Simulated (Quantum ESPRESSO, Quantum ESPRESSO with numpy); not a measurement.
# Carriers in MgO, part 5 of 5

Aim: where do the bands of MgO have their extrema, how heavy are electrons and holes, and what Seebeck coefficient follows?

Quantum ESPRESSO 7.5; DFT PBEsol, scalar-relativistic, plane waves, PseudoDojo norm-conserving pseudopotentials.

So far, gap on the ground-state mesh (eV): step 2 (a first look on a coarse mesh) 3.35; step 3 (relaxation) 3.31. The relaxed cell has a = 3.492, c = 4.194 Å (conventional setting).

### 7. Curvature at the band edges

Central differences along 13 directions give the curvature at each extremum. Two step lengths are used, which the caption names.

File bands.in:

```
&CONTROL
  verbosity = 'high'
  calculation = 'bands'
  prefix      = 'x'
  outdir      = './tmp'
  pseudo_dir  = './pseudo'
/
&SYSTEM
  nbnd = 26
  ibrav       = 0
  nat         = 4
  ntyp        = 2
  ecutwfc     = 84.0
  occupations = 'fixed'
/
&ELECTRONS
  diago_full_acc = .true.
  diago_thr_init = 1.0d-9
  conv_thr         = 1.0d-12
  mixing_beta      = 0.7
  electron_maxstep = 100
/
ATOMIC_SPECIES
 Mg     24.3050  Mg.upf
 O      15.9990  O.upf
CELL_PARAMETERS angstrom
     3.492436128    0.000000000    0.000000000
    -1.746218064    3.024538408    0.000000000
     0.000000000    0.000000000    4.194192828
ATOMIC_POSITIONS crystal
 Mg     0.666666667   0.333333333   0.750000000
 Mg     0.333333333   0.666666667   0.250000000
 O      0.666666667   0.333333333   0.250000000
 O      0.333333333   0.666666667   0.750000000
K_POINTS crystal
 159
   0.000000000  0.000000000  0.000000000 1
   0.004446708 -0.002223354  0.000000000 1
   0.000000000  0.003850962  0.000000000 1
   0.000000000  0.000000000  0.005340212 1
   0.003144297  0.001150893  0.000000000 1
   0.003144297 -0.004295190  0.000000000 1
   0.003144297 -0.001572149  0.003776100 1
   0.003144297 -0.001572149 -0.003776100 1
      [... 151 more points cut here ...]
```

Command:

```sh
OMP_NUM_THREADS=1 mpirun -n 4 pw.x -nk 4 -in bands.in > bands.out
```

The log of the run:

```text
[banner, memory and clock lines left out]
Program PWSCF v.7.5

     Atomic positions and unit cell read from directory:
     ./tmp/x.save/

     Message from routine setup:
     using ibrav=0 with symmetry is DISCOURAGED, use correct ibrav instead

     G-vector sticks info

     bravais-lattice index     =            0
     lattice parameter (alat)  =       6.5997  a.u.
     unit-cell volume          =     298.9734 (a.u.)^3
     number of atoms/cell      =            4
     number of atomic types    =            2
     number of electrons       =        32.00
     number of Kohn-Sham states=           26
     kinetic-energy cutoff     =      84.0000  Ry
     charge density cutoff     =     336.0000  Ry
     Exchange-correlation= PBESOL
                           (   1   4  10   8   0   0   0)

     celldm(1)=   6.599748  celldm(2)=   0.000000  celldm(3)=   0.000000
     celldm(4)=   0.000000  celldm(5)=   0.000000  celldm(6)=   0.000000

     crystal axes: (cart. coord. in units of alat)
               a(1) = (   1.000000   0.000000   0.000000 )
               a(2) = (  -0.500000   0.866025   0.000000 )
               a(3) = (   0.000000   0.000000   1.200936 )

     reciprocal axes: (cart. coord. in units 2 pi/alat)
               b(1) = (  1.000000  0.577350 -0.000000 )
               b(2) = (  0.000000  1.154701  0.000000 )
               b(3) = (  0.000000 -0.000000  0.832684 )

     PseudoPot. # 1 for Mg read from file:
     ./pseudo/Mg.upf
     Pseudo is Norm-conserving, Zval = 10.0
     Using radial grid of 1510 points,  4 beta functions with:
                l(1) =   0
                l(2) =   0
                l(3) =   1
                l(4) =   1

     PseudoPot. # 2 for O  read from file:
     ./pseudo/O.upf
     Pseudo is Norm-conserving + core correction, Zval =  6.0
     Using radial grid of  936 points,  5 beta functions with:
                l(1) =   0
                l(2) =   0
                l(3) =   1
                l(4) =   1
                l(5) =   2

     atomic species   valence    mass     pseudopotential
     Mg               10.00    24.30500     Mg( 1.00)
     O                 6.00    15.99900     O ( 1.00)

     24 Sym. Ops., with inversion, found (12 have fractional translation)

   Cartesian axes

     site n.     atom                  positions (alat units)
         1        Mg     tau(   1) = (   0.5000000   0.2886751   0.9007021  )
         2        Mg     tau(   2) = (  -0.0000000   0.5773503   0.3002340  )
         3        O      tau(   3) = (   0.5000000   0.2886751   0.3002340  )
         4        O      tau(   4) = (  -0.0000000   0.5773503   0.9007021  )

   Crystallographic axes

     site n.     atom                  positions (cryst. coord.)
         1        Mg     tau(   1) = (  0.6666667  0.3333333  0.7500000  )
         2        Mg     tau(   2) = (  0.3333333  0.6666667  0.2500000  )
         3        O      tau(   3) = (  0.6666667  0.3333333  0.2500000  )
         4        O      tau(   4) = (  0.3333333  0.6666667  0.7500000  )

     number of k points=   159
                       cart. coord. in units 2pi/alat
        k(    1) = (   0.0000000   0.0000000   0.0000000), wk =   0.0125786
        k(    2) = (   0.0044467  -0.0000000   0.0000000), wk =   0.0125786
        k(    3) = (   0.0000000   0.0044467   0.0000000), wk =   0.0125786
        k(    4) = (   0.0000000   0.0000000   0.0044467), wk =   0.0125786
        k(    5) = (   0.0031443   0.0031443   0.0000000), wk =   0.0125786
        k(    6) = (   0.0031443  -0.0031443   0.0000000), wk =   0.0125786
        [...]

                       cryst. coord.
        k(    1) = (   0.0000000   0.0000000   0.0000000), wk =   0.0125786
        k(    2) = (   0.0044467  -0.0022234   0.0000000), wk =   0.0125786
        k(    3) = (   0.0000000   0.0038510   0.0000000), wk =   0.0125786
        k(    4) = (   0.0000000   0.0000000   0.0053402), wk =   0.0125786
        k(    5) = (   0.0031443   0.0011509   0.0000000), wk =   0.0125786
        k(    6) = (   0.0031443  -0.0042952   0.0000000), wk =   0.0125786
        [...]

     Dense  grid:    31061 G-vectors     FFT dimensions: (  40,  40,  48)

     Dynamical RAM for                 wfc:       1.54 MB

     Dynamical RAM for     wfc (w. buffer):       1.54 MB

     Dynamical RAM for           str. fact:       0.95 MB

     Dynamical RAM for           local pot:       0.00 MB

     Dynamical RAM for          nlocal pot:       2.49 MB

     Dynamical RAM for                qrad:       2.10 MB

     Dynamical RAM for          rho,v,vnew:       3.18 MB

     Dynamical RAM for           G-vectors:       2.01 MB

     Dynamical RAM for          h,s,v(r/c):       0.12 MB

     Dynamical RAM for          <psi|beta>:       0.02 MB

     Dynamical RAM for                 psi:       3.08 MB

     Dynamical RAM for                hpsi:       3.08 MB

     Dynamical RAM for      wfcinit/wfcrot:       3.10 MB

     The potential is recalculated from file :
     ./tmp/x.save/charge-density

     Starting wfcs are   18 randomized atomic wfcs +    8 random wfcs

     Band Structure Calculation
     Davidson diagonalization with overlap

     Computing kpt #:     1  of    40 on this pool

     Computing kpt #:     2  of    40 on this pool

     Computing kpt #:     3  of    40 on this pool

     Computing kpt #:     4  of    40 on this pool

     Computing kpt #:     5  of    40 on this pool

     Computing kpt #:     6  of    40 on this pool

     Computing kpt #:     7  of    40 on this pool

     Computing kpt #:     8  of    40 on this pool

     Computing kpt #:     9  of    40 on this pool

     Computing kpt #:    10  of    40 on this pool

     Computing kpt #:    11  of    40 on this pool

     Computing kpt #:    12  of    40 on this pool

     Computing kpt #:    13  of    40 on this pool

     Computing kpt #:    14  of    40 on this pool

     Computing kpt #:    15  of    40 on this pool

     Computing kpt #:    16  of    40 on this pool

[...]
Computing kpt #:    33  of    40 on this pool

     Computing kpt #:    34  of    40 on this pool

     Computing kpt #:    35  of    40 on this pool

     Computing kpt #:    36  of    40 on this pool

     Computing kpt #:    37  of    40 on this pool

     Computing kpt #:    38  of    40 on this pool

     Computing kpt #:    39  of    40 on this pool

     Computing kpt #:    40  of    40 on this pool

     ethr =  1.00E-09,  avg # of iterations = 18.4

     End of band structure calculation

          k = 0.0000 0.0000 0.0000 (  3899 PWs)   bands (ev):

   -65.9881 -65.9758 -33.0002 -32.9818 -32.9818 -32.9549 -32.9549 -32.9254
   -10.8294  -9.4215   2.3056   4.2221   4.2221   5.1470   5.1470   5.9421
     9.2474  15.2854  17.9649  18.3538  18.3538  21.4495  21.4495  21.5132
    21.5132  22.2388

          k = 0.0044-0.0000 0.0000 (  3899 PWs)   bands (ev):

   -65.9881 -65.9758 -33.0002 -32.9818 -32.9818 -32.9549 -32.9549 -32.9254
   -10.8293  -9.4215   2.3057   4.2219   4.2220   5.1466   5.1471   5.9420
     9.2481  15.2858  17.9647  18.3527  18.3541  21.4488  21.4498  21.5123
    21.5123  22.2403

          k = 0.0000 0.0044 0.0000 (  3899 PWs)   bands (ev):

   -65.9881 -65.9758 -33.0002 -32.9818 -32.9818 -32.9549 -32.9549 -32.9254
   -10.8293  -9.4215   2.3057   4.2219   4.2220   5.1466   5.1471   5.9420
     9.2481  15.2858  17.9647  18.3527  18.3541  21.4488  21.4498  21.5123
    21.5123  22.2403

          k = 0.0000 0.0000 0.0044 (  3899 PWs)   bands (ev):

   -65.9881 -65.9758 -33.0002 -32.9818 -32.9818 -32.9549 -32.9549 -32.9254
   -10.8293  -9.4216   2.3057   4.2222   4.2222   5.1470   5.1470   5.9415
     9.2480  15.2848  17.9655  18.3537  18.3537  21.4486  21.4486  21.5139
    21.5139  22.2390

     [... levels at further points cut ...]
          k = 0.3590 0.5517-0.4420 (  3869 PWs)   bands (ev):

   -65.9812 -65.9811 -33.0101 -33.0097 -32.9787 -32.9747 -32.9361 -32.9357
    -9.7771  -9.7683   2.3331   2.3493   3.3605   3.6114   5.5433   5.5661
    13.8285  14.0001  16.6518  16.7271  18.8753  18.9053  22.9377  23.4663
    24.1535  24.2522

     XML data file, pseudopotentials, collected wavefunctions
```

Elapsed: 23 s, on 4 MPI ranks of Arm Neoverse V1, shared host; peak memory 0.09 GiB; 91 s of CPU time.

Numbers from this step:

```
gap                             : 3.305 eV
least direct gap at the extrema : 3.305 eV
```

Principal masses from central differences at 0.008 and 0.03 1/Å; none where several bands meet, where no mass tensor could be fitted or where the gap at the point is too small for a parabola; 0.04 and 0.08 1/Å away from Γ, extrapolated to zero step, since the plane-wave count jumps with k. Band extrema:

```csv
band,point,k1,k2,k3,valleys in the zone,degeneracy,E - E_VBM (eV),direct gap there (eV),m1 (m_e),m2 (m_e),m3 (m_e),DOS mass of one valley (m_e),conductivity mass (m_e),non-parabolicity (1/eV)
conduction,Γ,0,0,0,1,1,3.305,3.305,0.337,0.337,0.371,0.348,0.348,-
valence,Γ,0,0,0,1,1,0,3.305,0.393,2.03,2.04,1.18,0.85,-
valence,H,0.3333,0.3333,-0.5,2,2,-0.3733,8.373,-,-,-,-,-,-
```

Cartesian directions of the cell. Directional masses, by row:

| band | point | branch from the edge | offset from the edge (eV) | m along 100 (m_e) | m along 010 (m_e) | m along 001 (m_e) | m along 110 (m_e) | m along 101 (m_e) | m along 011 (m_e) | m along 111 (m_e) |
| --- | --- | --- | --- | --- | --- | --- | --- | --- | --- | --- |
| conduction | Γ | 1 | 0 | 0.337 | 0.337 | 0.371 | 0.337 | 0.353 | 0.353 | 0.348 |
| valence | Γ | 1 | 0 | 2.02 | 2.02 | 0.391 | 2.02 | 0.66 | 0.66 | 0.852 |
| valence | H | 1 | 0 | 2.54 | 2.54 | 1.06 | 2.54 | 5.78 | 5.78 | 9.12 |
| valence | H | 2 | 0 | 2.54 | 2.54 | 1.06 | 2.54 | 0.858 | 0.858 | 0.956 |

Band alignment, in eV, zero at the valence-band maximum:

```csv
,energy (eV)
conduction Γ,3.31
valence Γ,0.00
valence H,-0.37
valence H,-0.37
```

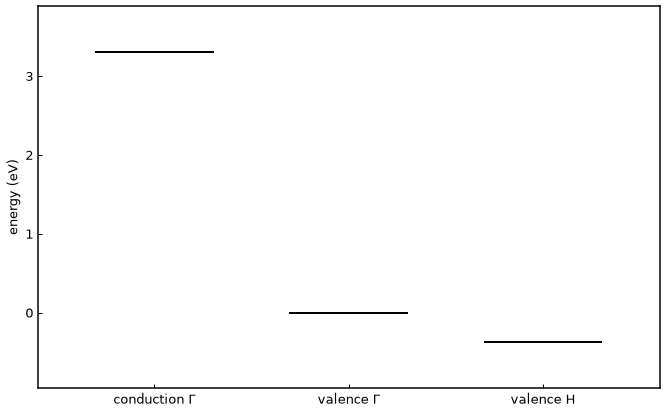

Band alignment.

The refined gap is 3.305 eV, within a few meV of the value on the ground-state mesh.

### 8. Boltzmann transport at constant relaxation time

Boltzmann transport with one relaxation time: doping only moves the chemical potential, and τ drops out of the Seebeck and Hall coefficients.

This step: DFT PBEsol, scalar-relativistic, plane waves, PseudoDojo norm-conserving pseudopotentials (Quantum ESPRESSO with numpy post-processing).

This step gave:

```yaml
hole_density_of_states_mass_at_300_k: 1.26 m_e, all valleys
electron_density_of_states_mass_at_300_k: 0.353 m_e, all valleys; rough where light
gap_used: 3.305 eV
```

Rigid bands, constant relaxation time; rows that the mesh does not resolve are left out; y agrees with x. Transport, by row, the first 40 of 47 rows:

```csv
T (K),"doping (cm^-3, + holes)",mu - E_VBM (eV),S x (uV/K),S z (uV/K),sigma/tau x (1/(Ω m s)),sigma/tau z (1/(Ω m s)),kappa_e/tau x (W/(m K s)),kappa_e/tau z (W/(m K s)),S² sigma/tau x (W/(m K² s)),S² sigma/tau z (W/(m K² s)),"R_H, B along z (cm³/C)",Lorenz number (1e-8 V²/K²),conductivity mass (m_e),minority/majority carriers,mean S with tau ~ 1/DOS (uV/K)
300,-1.00e21,4.147,-13.2,-11.6,5.67e19,4.82e19,4.14e14,3.53e14,9.90e9,6.46e9,-0.00625,2.44,0.523,7.70e-72,-3.7
300,-3.00e20,3.723,-25.8,-25.6,2.05e19,1.79e19,1.48e14,1.29e14,1.37e10,1.18e10,-0.0208,2.41,0.431,3.40e-64,-12.7
300,-1.00e20,3.515,-50.4,-50,7.49e18,6.61e18,5.22e13,4.61e13,1.90e10,1.65e10,-0.0624,2.32,0.392,3.20e-60,-30.9
300,-3.00e19,3.397,-102.6,-101.3,2.36e18,2.11e18,1.51e13,1.35e13,2.48e10,2.17e10,-0.208,2.14,0.371,1.00e-57,-70
300,-1.00e19,3.339,-174.4,-173.1,7.99e17,7.22e17,4.76e12,4.27e12,2.43e10,2.16e10,-0.625,1.98,0.364,2.90e-56,-129.4
300,-3.00e18,3.296,-268.3,-266.9,2.41e17,2.18e17,1.38e12,1.24e12,1.73e10,1.56e10,-2.09,1.9,0.362,5.10e-55,-218.6
300,-1.00e18,3.264,-360,-358.4,8.04e16,7.30e16,4.53e11,4.08e11,1.04e10,9.38e9,-6.28,1.88,0.362,5.20e-54,-308.8
300,-1.00e17,3.203,-557,-555.4,8.04e15,7.31e15,4.51e10,4.06e10,2.49e9,2.25e9,-62.8,1.86,0.361,5.50e-52,-505.1
300,1.00e17,0.1518,727.3,711.2,1.27e15,5.64e15,7.54e9,2.87e10,6.70e8,2.85e9,63.1,1.78,1.03,5.60e-52,658.2
300,1.00e18,0.092,529.1,513,1.27e16,5.64e16,7.54e10,2.87e11,3.55e9,1.48e10,6.31,1.79,1.03,5.50e-54,460.1
300,3.00e18,0.0632,435,418.8,3.80e16,1.69e17,2.27e11,8.61e11,7.19e9,2.96e10,2.1,1.79,1.04,6.00e-55,366.2
300,1.00e19,0.0304,333.2,317,1.26e17,5.57e17,7.60e11,2.87e12,1.40e10,5.59e10,0.632,1.81,1.04,5.10e-56,265.1
300,3.00e19,-0.0026,244,227.4,3.75e17,1.63e18,2.31e12,8.61e12,2.24e10,8.41e10,0.211,1.86,1.07,4.70e-57,177.4
300,1.00e20,-0.0485,157.3,139.1,1.22e18,5.01e18,7.93e12,2.84e13,3.02e10,9.69e10,0.0636,1.98,1.13,2.40e-58,94
300,3.00e20,-0.1117,97.5,76.8,3.53e18,1.26e19,2.45e13,7.90e13,3.36e10,7.44e10,0.0214,2.17,1.29,6.90e-60,38.4
300,1.00e21,-0.2228,61.7,38.3,1.09e19,2.81e19,8.35e13,2.09e14,4.14e10,4.13e10,0.00623,2.51,1.69,2.80e-62,3.1
600,-1.00e21,4.143,-25.3,-23.9,5.65e19,4.80e19,8.18e14,6.95e14,3.63e10,2.76e10,-0.00626,2.41,0.525,1.90e-36,-7.8
600,-3.00e20,3.717,-50.8,-50.4,2.03e19,1.77e19,2.83e14,2.47e14,5.25e10,4.50e10,-0.0208,2.32,0.435,2.40e-32,-26.2
600,-1.00e20,3.504,-96.1,-95.2,7.37e18,6.50e18,9.53e13,8.40e13,6.80e10,5.88e10,-0.0625,2.16,0.398,4.40e-30,-62.4
600,-3.00e19,3.373,-172.2,-170.8,2.30e18,2.05e18,2.73e13,2.42e13,6.83e10,5.98e10,-0.208,1.98,0.381,1.80e-28,-128.7
600,-1.00e19,3.295,-257.1,-255.5,7.77e17,6.95e17,8.84e12,7.85e12,5.14e10,4.54e10,-0.625,1.89,0.376,2.50e-27,-208.1
600,-3.00e18,3.224,-357.2,-355.5,2.34e17,2.10e17,2.62e12,2.33e12,2.99e10,2.65e10,-2.09,1.86,0.374,3.30e-26,-305.7
600,-1.00e18,3.165,-450.8,-449.1,7.82e16,7.01e16,8.68e11,7.72e11,1.59e10,1.41e10,-6.26,1.85,0.373,3.10e-25,-398.6
600,-1.00e17,3.045,-648.7,-647,7.82e15,7.02e15,8.67e10,7.71e10,3.29e9,2.94e9,-62.6,1.84,0.373,3.10e-23,-596.2
600,1.00e17,0.3664,848.5,815.7,1.17e15,4.28e15,1.75e10,5.30e10,8.41e8,2.85e9,63.6,2.22,1.28,3.20e-23,750.7
600,1.00e18,0.2472,650.2,617.4,1.17e16,4.28e16,1.75e11,5.30e11,4.94e9,1.63e10,6.36,2.22,1.28,3.10e-25,552.4
600,3.00e18,0.1902,555.8,523,3.50e16,1.28e17,5.26e11,1.59e12,1.08e10,3.51e10,2.12,2.22,1.28,3.50e-26,457.9
600,1.00e19,0.127,452.9,420.1,1.16e17,4.25e17,1.76e12,5.31e12,2.39e10,7.50e10,0.636,2.23,1.28,3.10e-27,355
600,3.00e19,0.0677,360.8,327.8,3.48e17,1.26e18,5.29e12,1.60e13,4.53e10,1.35e11,0.212,2.27,1.3,3.30e-28,262.5
600,1.00e20,-0.0028,265.4,232.1,1.14e18,3.98e18,1.78e13,5.38e13,8.07e10,2.14e11,0.0636,2.38,1.35,2.50e-29,165.9
600,3.00e20,-0.0802,191.6,159,3.33e18,1.06e19,5.47e13,1.65e14,1.22e11,2.67e11,0.0211,2.65,1.47,1.90e-30,88
600,1.00e21,-0.1904,141.4,121.8,1.02e19,2.64e19,1.80e14,5.58e14,2.04e11,3.92e11,0.00614,3.27,1.81,6.60e-32,22.7
900,-3.00e20,3.707,-74.9,-74.1,2.00e19,1.75e19,4.02e14,3.49e14,1.13e11,9.60e10,-0.0209,2.22,0.44,1.80e-21,-40.9
900,-1.00e20,3.485,-133.7,-132.6,7.22e18,6.35e18,1.33e14,1.16e14,1.29e11,1.12e11,-0.0626,2.04,0.407,9.20e-20,-91.7
900,-3.00e19,3.335,-220.1,-218.6,2.24e18,1.98e18,3.86e13,3.40e13,1.09e11,9.49e10,-0.209,1.91,0.392,2.10e-18,-171.7
900,-1.00e19,3.232,-309.1,-307.5,7.55e17,6.70e17,1.27e13,1.12e13,7.21e10,6.34e10,-0.626,1.86,0.388,2.40e-17,-257.8
900,-3.00e18,3.132,-410.8,-409.2,2.27e17,2.02e17,3.78e12,3.33e12,3.84e10,3.38e10,-2.09,1.84,0.386,2.90e-16,-358.2
900,-1.00e18,3.045,-504.9,-503.2,7.58e16,6.75e16,1.26e12,1.11e12,1.93e10,1.71e10,-6.26,1.84,0.386,2.70e-15,-451.9
900,-1.00e17,2.866,-703,-701.4,7.59e15,6.75e15,1.25e11,1.11e11,3.75e9,3.32e9,-62.6,1.83,0.386,2.70e-13,-649.9
900,1.00e17,0.6212,955,930.8,1.01e15,3.18e15,2.57e10,9.25e10,9.19e8,2.76e9,64.2,3.08,1.63,2.70e-13,818.9
```

Mean of the diagonal. Seebeck coefficient against p-type doping:

```csv
p-type doping (cm^-3),300 K (μV/K),600 K (μV/K),900 K (μV/K)
1.0e17,722,838,947
1.0e18,524,639,749
3.0e18,430,545,654
1.0e19,328,442,551
3.0e19,238,350,458
1.0e20,151,254,360
3.0e20,90.6,181,280
1.0e21,53.9,135,214
```

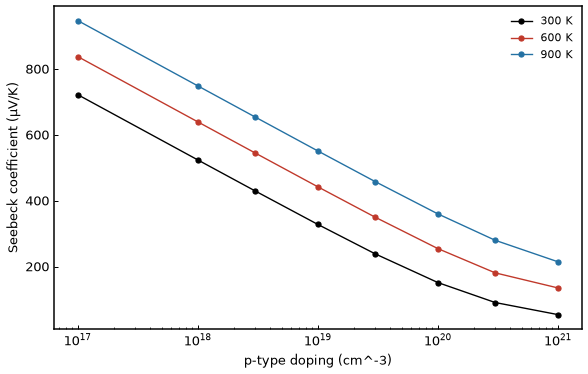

Seebeck coefficient against p-type doping.

The density of states has structure finer than the step of the table below, so its rows give means over 0.25 eV, whole bins alone (the curve runs from -1.5 to 4.78 eV). Peaks (eV: height): -1.300: 4.33, -1.140: 4.70, -0.540: 5.64.

Density of states against energy, zero at the valence-band maximum; means over each step:

| energy (eV) | density of states (states/eV/cell) |
| --- | --- |
| -1.25 | 3.40 |
| -1.00 | 3.85 |
| -0.75 | 5.17 |
| -0.50 | 4.85 |
| -0.25 | 0.579 |
| 0.00 | 0.0583 |
| 0.25 | 0 |
| 0.50 | 0 |
| 0.75 | 0 |
| 1.00 | 0 |
| 1.25 | 0 |
| 1.50 | 0 |
| 1.75 | 0 |
| 2.00 | 0 |
| 2.25 | 0 |
| 2.50 | 0 |
| 2.75 | 0 |
| 3.00 | 0 |
| 3.25 | 0.00353 |
| 3.50 | 0.0310 |
| 3.75 | 0.0545 |
| 4.00 | 0.0795 |
| 4.25 | 0.108 |
| 4.50 | 0.139 |

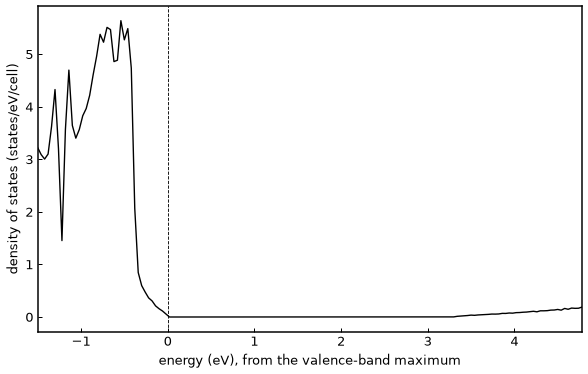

Density of states, plotted against energy.

Settings: bands on 18×18×14 points, 1883 star functions (5 a point), sums on 108×108×77; no shift of the gap.

The thermal density-of-states mass of electrons, 0.35 mₑ, agrees with 0.35 mₑ from the curvature and the valley count.

### 9. Summary of results

```
gap                                                      : 3.305 eV, direct
valence-band maximum                                     : Γ
conduction-band minimum                                  : Γ
electron masses (mₑ)                                     : 0.337, 0.337, 0.371
hole masses (mₑ)                                         : 0.393, 2.03, 2.04
Seebeck coefficient at 300 K, n-type 1e19 cm⁻³ (x, y, z) : -174, -174, -173 µV/K
Seebeck coefficient at 300 K, p-type 1e19 cm⁻³ (x, y, z) : 333, 333, 317 µV/K
```

**Reading.** MgO has a direct gap of 3.31 eV at this level, from Γ to Γ, with conductivity masses of 0.35 mₑ (from the curvature) for electrons and 0.85 mₑ for holes. The conduction valley is nearly isotropic. At 1e20 cm⁻³ and 300 K the power factor over τ is larger for holes, by a factor of 2.9; equal relaxation times are assumed, which favours heavy bands. Between 1e17 and 1e18 cm⁻³ the Seebeck coefficient of holes falls by 198 µV/K, the (k/e) ln 10 = 198 µV/K a decade of a non-degenerate gas. The Lorenz number goes from 1.78 there (1.86 for one parabolic band at constant τ) to 2.51 at 1e21 cm⁻³, near the degenerate limit of 2.44, in 1e-8 V²/K². Semilocal functionals usually give gaps that are too small, and light masses that are too light along with them.

[Launcher and loader lines and one remark on files are left out of these logs.]

[Logs are printed without paths, hosts, clocks, repeated set-up lines and the standing remarks that a program may print on its own settings, such as how far it seeks lower states.]

[Hosts, paths, dates, database ids (printed as entryN), source tags and the programs' standing remarks are cut or masked in the printed files.]
